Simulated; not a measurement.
# Valence photoemission of AlP: which shell makes which peak

AlP, cubic, space group F4̄3m (No. 216), a = 5.451 Å. Computed with PBEsol (a plane-wave cutoff of 420 eV and 10 × 10 × 10 k-points); the density of states was taken on 16 × 16 × 16 k-points. Each shell's density of states is weighted with its atomic cross section and its angular factor (unpolarised light, analyser at 45°) and broadened (Gaussian of 0.1 eV, Lorentzian of 0.05 eV growing by 0.03 eV per eV of depth).

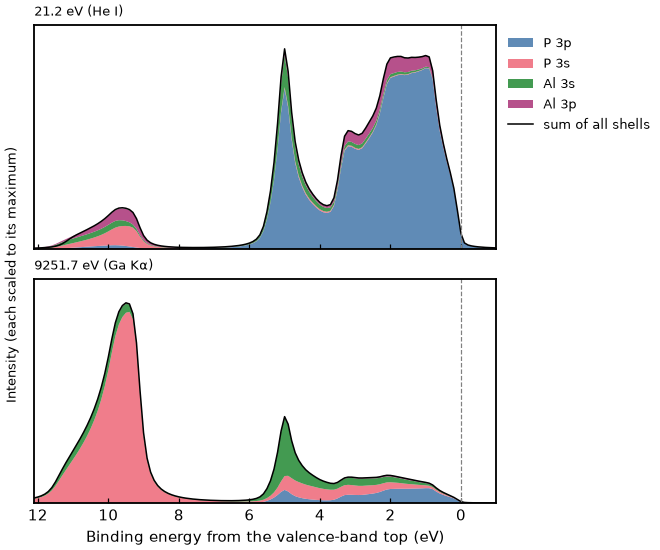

At 21.2 eV the plotted intensity is mainly P 3p (81 %). At 9251.7 eV the plotted intensity is mostly P 3s (70 %) with Al 3s (18 %) and P 3p (11 %). The share of P 3s grows the most on going to the higher photon energy. Between 21.2 and 9251.7 eV the cross section per electron falls by a factor of 1.4 × 10⁶ for P 3p and of 10000 for P 3s.

The levels are Kohn–Sham ones, so measured peaks can lie elsewhere, and satellites and background are missing.

Run time: 4.5 s on 2 threads of Arm Neoverse V2, shared host (SCF, bands and DOS, PBEsol, AlP, 2 atoms, k-mesh 10×10×10, cutoff 420 eV, dense mesh 16×16×16).
